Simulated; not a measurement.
# Relaxation around Te on the F site in MgF₂

Te on the F site in MgF₂, a crystal with space group P4₂/mnm: neutral, in a supercell of 72 atoms whose total spin moment was set to 1 μB. The atoms were relaxed with PBEsol.

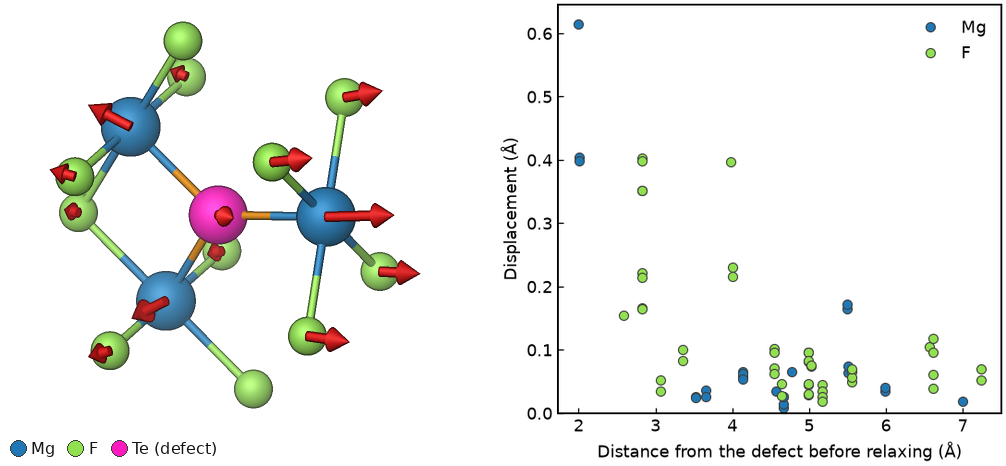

Left: the surroundings of the defect before relaxing, with arrows 2 times as long as the displacements. Right: how far each other atom moves.

The nearest neighbours of the Te atom are three Mg. Their distance from it grows from 2.00 to 2.48 Å on average. They don't all do so alike: afterwards they lie between 2.42 and 2.51 Å away. Te itself leaves the site's centre by 0.20 Å. The largest displacement of another atom is 0.61 Å; beyond 4.6 Å, half the shortest distance between a defect and its periodic image, no atom moves by more than 0.18 Å.

The run (relaxation of atoms, PBEsol, spin-polarised, Mg24TeF47, 72 atoms, k-mesh 1×1×1, cutoff 420 eV) took 3.4 min on 4 threads of Arm Neoverse V1, shared host.
